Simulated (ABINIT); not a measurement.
Bethe–Salpeter calculation of HfPbO3 (part 1 of 2)

The run: Bethe–Salpeter calculation of HfPbO3 (Pm-3m, 5 atoms in the cell). Method and program: Kohn-Sham DFT of a periodic cell, LDA, PseudoDojo NC SR LDA v0.4.1 standard, BSE, no spin polarisation (ABINIT 10.8.3).

The structure derives from a Materials Project entry.

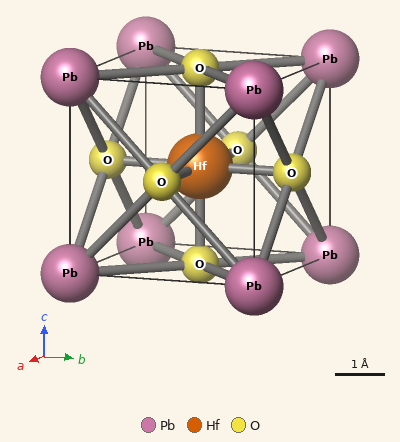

*The input geometry (ball-and-stick view of the cell of the calculation, seen slightly off an axis). An atom can appear more than once, as a periodic image.*

Input file
```
# Datasets
ndtset 3

# Pseudopotentials
pp_dirpath "./"
pseudos "Pb.upf, Hf.upf, O.upf"

# Structure
acell 3*1.0
rprim
     7.6789064727     0.0000000000     0.0000000000
     0.0000000000     7.6789064727     0.0000000000
     0.0000000000     0.0000000000     7.6789064727
ntypat 3
znucl 82 72 8
natom 5
typat 1 2 3 3 3
chkprim 0
chksymtnons 0
tolsym 1.0e-6
xred
            0.0            0.0            0.0
            1/2            1/2            1/2
            1/2            1/2            0.0
            1/2            0.0            1/2
            0.0            1/2            1/2

# Plane-wave basis
ecut 42.0
ecutsm 0.5

# k points
kptopt 1
ngkpt 4 4 4
nshiftk 1
shiftk 0.11 0.21 0.31
chksymbreak 0
istwfk *1

# Exchange and correlation
ixc 7

# Bands and occupations
occopt 1

# SCF cycle
nstep 80
diemac 6.0

# Output
iomode 3
prteig 0
prtebands 0

# Dataset 1: ground state
nband1 22
tolvrs1 1.0e-12
prtden1 1
prtwf1 0
ngkpt1 4 4 4
nshiftk1 1
shiftk1 0.0 0.0 0.0

# Dataset 2: empty bands at fixed density
iscf2 -2
getden2 1
nband2 30
nbdbuf2 4
tolwfr2 1.0e-12
nstep2 120
prtden2 0

# Dataset 3: Bethe-Salpeter equation, Tamm-Dancoff
optdriver3 99
getwfk3 2
getden3 1
bs_calctype3 1
mbpt_sciss3 0.0 eV
bs_exchange_term3 1
bs_coulomb_term3 20
mdf_epsinf3 6.58
bs_coupling3 0
bs_algorithm3 2
bs_haydock_niter3 200
bs_haydock_tol3 0.02 0.0
bs_loband3 20
nband3 24
ecutwfn3 25.0
ecuteps3 3.0
bs_freq_mesh3 0.0 12.0 0.05 eV
zcut3 0.2 eV
inclvkb3 2
```

Launch command:
```bash
abinit run.abi > log 2>&1
```

Output
```
.Version 10.8.3 of ABINIT
 DATASET    1 : space group Pm -3 m (#221); Bravais cP (primitive cubic)
================================================================================
 Values of the parameters that define the memory need for DATASET  1.
     intxc =       0    ionmov =       0      iscf =       7    lmnmax =       8
     lnmax =       8     mgfft =      48  mpssoang =       4    mqgrid =    3001
     natom =       5  nloc_mem =       1    nspden =       1   nspinor =       1
    nsppol =       1      nsym =      48    n1xccc =    2501    ntypat =       3
    occopt =       1   xclevel =       1
       mpw =        5910          nfft =      110592          nkpt =          10
================================================================================
================================================================================

 DATASET    2 : space group Pm -3 m (#221); Bravais cP (primitive cubic)
================================================================================
 Values of the parameters that define the memory need for DATASET  2.
     intxc =       0    ionmov =       0      iscf =      -2    lmnmax =       8
     lnmax =       8     mgfft =      48  mpssoang =       4    mqgrid =    3001
     natom =       5  nloc_mem =       1    nspden =       1   nspinor =       1
    nsppol =       1      nsym =      48    n1xccc =    2501    ntypat =       3
    occopt =       1   xclevel =       1
       mpw =        5909          nfft =      110592          nkpt =          64
================================================================================
================================================================================

 DATASET    3 : space group Pm -3 m (#221); Bravais cP (primitive cubic)
================================================================================
 Values of the parameters that define the memory need for DATASET  3.
     intxc =       0    ionmov =       0      iscf =       7    lmnmax =       8
     lnmax =       8     mgfft =      36  mpssoang =       4    mqgrid =    3001
     natom =       5  nloc_mem =       1    nspden =       1   nspinor =       1
    nsppol =       1      nsym =      48    n1xccc =    2501    ntypat =       3
    occopt =       1   xclevel =       1
       mpw =        2722          nfft =       46656          nkpt =          64
================================================================================
================================================================================

--------------------------------------------------------------------------------
------------- Echo of variables that govern the present computation ------------
--------------------------------------------------------------------------------
 -outvars: echo values of preprocessed input variables --------
            acell      1.0000000000E+00  1.0000000000E+00  1.0000000000E+00 Bohr
              amu      2.07200000E+02  1.78490000E+02  1.59994000E+01
  bs_coulomb_term1         11
  bs_coulomb_term2         11
  bs_coulomb_term3         20
     bs_freq_mesh1     0.00000000E+00  0.00000000E+00  3.67493222E-04 Hartree
     bs_freq_mesh2     0.00000000E+00  0.00000000E+00  3.67493222E-04 Hartree
     bs_freq_mesh3     0.00000000E+00  4.40991866E-01  1.83746611E-03 Hartree
 bs_haydock_niter1        100
 bs_haydock_niter2        100
 bs_haydock_niter3        200
        bs_loband1          0
        bs_loband2          0
        bs_loband3         20
          chkprim           0
      chksymbreak           0
      chksymtnons           0
           diemac      6.00000000E+00
             ecut1     4.20000000E+01 Hartree
             ecut2     4.20000000E+01 Hartree
             ecut3     2.50000000E+01 Hartree
          ecuteps1     0.00000000E+00 Hartree
          ecuteps2     0.00000000E+00 Hartree
          ecuteps3     3.00000000E+00 Hartree
           ecutsm      5.00000000E-01 Hartree
          ecutwfn1     0.00000000E+00 Hartree
          ecutwfn2     0.00000000E+00 Hartree
          ecutwfn3     2.50000000E+01 Hartree
           getden1          0
           getden2          1
           getden3          1
           getwfk1          0
           getwfk2          0
           getwfk3          2
             iscf1          7
             iscf2         -2
             iscf3          7
              ixc           7
           jdtset        1    2    3
                       outvar_i_n : Printing only first  50 k-points.
         kptrlatt        4    0    0      0    4    0      0    0    4
          kptrlen      3.07156259E+01
       mdf_epsinf1     0.00000000E+00
       mdf_epsinf2     0.00000000E+00
       mdf_epsinf3     6.58000000E+00
            natom           5
            nband1         22
            nband2         30
            nband3         24
           nbdbuf1          0
           nbdbuf2          4
           nbdbuf3          0
           ndtset           3
            ngfft1         48      48      48
            ngfft2         48      48      48
            ngfft3         36      36      36
             nkpt1         10
             nkpt2         64
             nkpt3         64
           npweps1          0
           npweps2          0
           npweps3         93
            nstep1         80
            nstep2        120
            nstep3         80
             nsym          48
           ntypat           3
        optdriver1          0
        optdriver2          0
        optdriver3         99
           prtden1          1
           prtden2          0
           prtden3          1
        prtebands           0
           prteig           0
            prtwf1          0
            prtwf2          1
            prtwf3          1
            rprim      7.6789064727E+00  0.0000000000E+00  0.0000000000E+00
                       0.0000000000E+00  7.6789064727E+00  0.0000000000E+00
                       0.0000000000E+00  0.0000000000E+00  7.6789064727E+00
           shiftk1     0.00000000E+00  0.00000000E+00  0.00000000E+00
           shiftk2     1.10000000E-01  2.10000000E-01  3.10000000E-01
           shiftk3     1.10000000E-01  2.10000000E-01  3.10000000E-01
          spgroup         221
           tolsym      1.00000000E-06
           tolvrs1     1.00000000E-12
           tolvrs2     0.00000000E+00
           tolvrs3     0.00000000E+00
           tolwfr1     0.00000000E+00
           tolwfr2     1.00000000E-12
           tolwfr3     0.00000000E+00
            typat      1  2  3  3  3
                       outvars : Printing only first  50 k-points.
           xangst      0.0000000000E+00  0.0000000000E+00  0.0000000000E+00
                       2.0317511536E+00  2.0317511536E+00  2.0317511536E+00
                       2.0317511536E+00  2.0317511536E+00  0.0000000000E+00
                       2.0317511536E+00  0.0000000000E+00  2.0317511536E+00
                       0.0000000000E+00  2.0317511536E+00  2.0317511536E+00
            xcart      0.0000000000E+00  0.0000000000E+00  0.0000000000E+00
                       3.8394532363E+00  3.8394532363E+00  3.8394532363E+00
                       3.8394532363E+00  3.8394532363E+00  0.0000000000E+00
                       3.8394532363E+00  0.0000000000E+00  3.8394532363E+00
                       0.0000000000E+00  3.8394532363E+00  3.8394532363E+00
             xred      0.0000000000E+00  0.0000000000E+00  0.0000000000E+00
                       5.0000000000E-01  5.0000000000E-01  5.0000000000E-01
                       5.0000000000E-01  5.0000000000E-01  0.0000000000E+00
                       5.0000000000E-01  0.0000000000E+00  5.0000000000E-01
                       0.0000000000E+00  5.0000000000E-01  5.0000000000E-01
             zcut1     3.67493260E-03 Hartree
             zcut2     3.67493260E-03 Hartree
             zcut3     7.34986444E-03 Hartree
            znucl       82.00000   72.00000    8.00000

================================================================================

 chkinp: Checking input parameters for consistency, jdtset=   1.

 chkinp: Checking input parameters for consistency, jdtset=   2.

 chkinp: Checking input parameters for consistency, jdtset=   3.

================================================================================
== DATASET  1 ==================================================================

--- !DatasetInfo
iteration_state: {dtset: 1, }
dimensions: {natom: 5, nkpt: 10, mband: 22, nsppol: 1, nspinor: 1, nspden: 1, mpw: 5910, }
cutoff_energies: {ecut:  42.0, pawecutdg:  -1.0, }
electrons: {nelect:   4.40000000E+01, charge:   0.00000000E+00, occopt:   1.00000000E+00, tsmear:   1.00000000E-02, }
meta: {optdriver: 0, ionmov: 0, optcell: 0, iscf: 7, paral_kgb: 0, }
...

 Exchange-correlation functional for the present dataset will be:
  LDA: Perdew-Wang 92 LSD fit to Ceperley-Alder data - ixc=7
  J.P.Perdew and Y.Wang, PRB 45, 13244 (1992)

 Real(R)+Recip(G) space primitive vectors, cartesian coordinates (Bohr,Bohr^-1):
 R(1)=  7.6789065  0.0000000  0.0000000  G(1)=  0.1302269  0.0000000  0.0000000
 R(2)=  0.0000000  7.6789065  0.0000000  G(2)=  0.0000000  0.1302269  0.0000000
 R(3)=  0.0000000  0.0000000  7.6789065  G(3)=  0.0000000  0.0000000  0.1302269
 Unit cell volume ucvol=  4.5279136E+02 bohr^3
 Angles (23,13,12)=  9.00000000E+01  9.00000000E+01  9.00000000E+01 degrees

 getcut: wavevector=  0.0000  0.0000  0.0000  ngfft=  48  48  48
         ecut(hartree)=     42.000   => boxcut(ratio)=   2.14265

--- Pseudopotential description ------------------------------------------------
- pspini: atom type   1  psp file is ./Pb.upf
  82.00000  14.00000  180309                  znucl, zion, pspdat
12 -1012 2 -1 1638                            pspcod,pspxc,lmax,lloc,mmax
     nproj     2     2     2     0

- pspini: atom type   2  psp file is ./Hf.upf
  72.00000  12.00000  180309                  znucl, zion, pspdat
12 -1012 3 -1 1618                            pspcod,pspxc,lmax,lloc,mmax
     nproj     2     2     2     2

- pspini: atom type   3  psp file is ./O.upf
   8.00000   6.00000  201201                  znucl, zion, pspdat
12 -1012 2 -1 926                             pspcod,pspxc,lmax,lloc,mmax
     nproj     2     2     1     0

   3.73588695E+03                                ecore*ucvol(ha*bohr**3)
--------------------------------------------------------------------------------

================================================================================

--- !BeginCycle
iteration_state: {dtset: 1, }
solver: {iscf: 7, nstep: 80, nline: 4, wfoptalg: 0, }
tolerances: {tolvrs: 1.00E-12, }
...

     iter   Etot(hartree)      deltaE(h)  residm     vres2
 ETOT  1  -175.39490160430    -1.754E+02 2.574E-01 5.473E+02
 ETOT  2  -176.41459946916    -1.020E+00 2.552E-02 4.096E+01
 ETOT  3  -176.44607429056    -3.147E-02 7.573E-02 8.992E+01
 ETOT  4  -176.44257417516     3.500E-03 6.854E-03 1.379E+02
 ETOT  5  -176.47382302486    -3.125E-02 1.616E-03 9.982E-01
 ETOT  6  -176.47388973583    -6.671E-05 1.028E-04 1.999E+00
 ETOT  7  -176.47434750387    -4.578E-04 3.075E-05 4.931E-02
 ETOT  8  -176.47436202328    -1.452E-05 3.862E-06 6.079E-03
 ETOT  9  -176.47436312228    -1.099E-06 1.149E-06 1.185E-03
 ETOT 10  -176.47436342569    -3.034E-07 1.166E-07 3.483E-05
 ETOT 11  -176.47436344276    -1.707E-08 2.860E-08 3.426E-07
 ETOT 12  -176.47436344491    -2.149E-09 3.398E-09 9.151E-08
 ETOT 13  -176.47436344529    -3.809E-10 8.620E-10 9.865E-09
 ETOT 14  -176.47436344536    -6.548E-11 1.031E-10 7.766E-10
 ETOT 15  -176.47436344537    -8.583E-12 2.645E-11 3.140E-10
 ETOT 16  -176.47436344537    -6.793E-12 3.361E-12 3.474E-12
 ETOT 17  -176.47436344537     5.514E-12 6.764E-13 8.217E-12
 ETOT 18  -176.47436344538    -8.782E-12 1.140E-13 1.536E-12
 ETOT 19  -176.47436344537     1.111E-11 2.243E-14 1.495E-12
 ETOT 20  -176.47436344537     1.137E-13 3.831E-15 4.224E-13

 At SCF step   20       vres2   =  4.22E-13 < tolvrs=  1.00E-12 =>converged.

 Cartesian components of stress tensor (hartree/bohr^3)
  sigma(1 1)= -2.52227972E-06  sigma(3 2)=  0.00000000E+00
  sigma(2 2)= -2.52227972E-06  sigma(3 1)=  0.00000000E+00
  sigma(3 3)= -2.52227972E-06  sigma(2 1)=  0.00000000E+00

--- !ResultsGS
iteration_state: {dtset: 1, }
comment   : Summary of ground state results
lattice_vectors:
- [  7.6789065,   0.0000000,   0.0000000, ]
- [  0.0000000,   7.6789065,   0.0000000, ]
- [  0.0000000,   0.0000000,   7.6789065, ]
lattice_lengths: [   7.67891,    7.67891,    7.67891, ]
lattice_angles: [ 90.000,  90.000,  90.000, ] # degrees, (23, 13, 12)
lattice_volume:   4.5279136E+02
convergence: {deltae:  1.137E-13, res2:  4.224E-13, residm:  3.831E-15, diffor: null, }
etotal    :  -1.76474363E+02
entropy   :   0.00000000E+00
fermie    :   1.95245507E-01
cartesian_stress_tensor: # hartree/bohr^3
- [ -2.52227972E-06,   0.00000000E+00,   0.00000000E+00, ]
- [  0.00000000E+00,  -2.52227972E-06,   0.00000000E+00, ]
- [  0.00000000E+00,   0.00000000E+00,  -2.52227972E-06, ]
pressure_GPa:   7.4208E-02
xred      :
- [  0.0000E+00,   0.0000E+00,   0.0000E+00, Pb]
- [  5.0000E-01,   5.0000E-01,   5.0000E-01, Hf]
- [  5.0000E-01,   5.0000E-01,   0.0000E+00,  O]
- [  5.0000E-01,   0.0000E+00,   5.0000E-01,  O]
- [  0.0000E+00,   5.0000E-01,   5.0000E-01,  O]
cartesian_forces: # hartree/bohr
- [ -0.00000000E+00,  -0.00000000E+00,  -0.00000000E+00, ]
- [ -0.00000000E+00,  -0.00000000E+00,  -0.00000000E+00, ]
- [ -0.00000000E+00,  -0.00000000E+00,  -0.00000000E+00, ]
- [ -0.00000000E+00,  -0.00000000E+00,  -0.00000000E+00, ]
- [ -0.00000000E+00,  -0.00000000E+00,  -0.00000000E+00, ]
force_length_stats: {min:   0.00000000E+00, max:   0.00000000E+00, mean:   0.00000000E+00, }
...

 Integrated electronic density in atomic spheres:
 ------------------------------------------------
 Atom  Sphere_radius  Integrated_density
    1        2.00000         10.04472164
    2        2.00000          8.43782034
    3        2.00000          6.25219558
    4        2.00000          6.25219558
    5        2.00000          6.25219558
================================================================================

 ----iterations are completed or convergence reached----

 Mean square residual over all n,k,spin=   28.901E-18; max=  38.306E-16
 reduced coordinates (array xred) for    5 atoms
       0.000000000000      0.000000000000      0.000000000000
       0.500000000000      0.500000000000      0.500000000000
       0.500000000000      0.500000000000      0.000000000000
       0.500000000000      0.000000000000      0.500000000000
       0.000000000000      0.500000000000      0.500000000000
 rms dE/dt=  0.0000E+00; max dE/dt=  0.0000E+00; dE/dt below (all hartree)
    1       0.000000000000      0.000000000000      0.000000000000
    2       0.000000000000      0.000000000000      0.000000000000
    3       0.000000000000      0.000000000000      0.000000000000
    4       0.000000000000      0.000000000000      0.000000000000
    5       0.000000000000      0.000000000000      0.000000000000
```
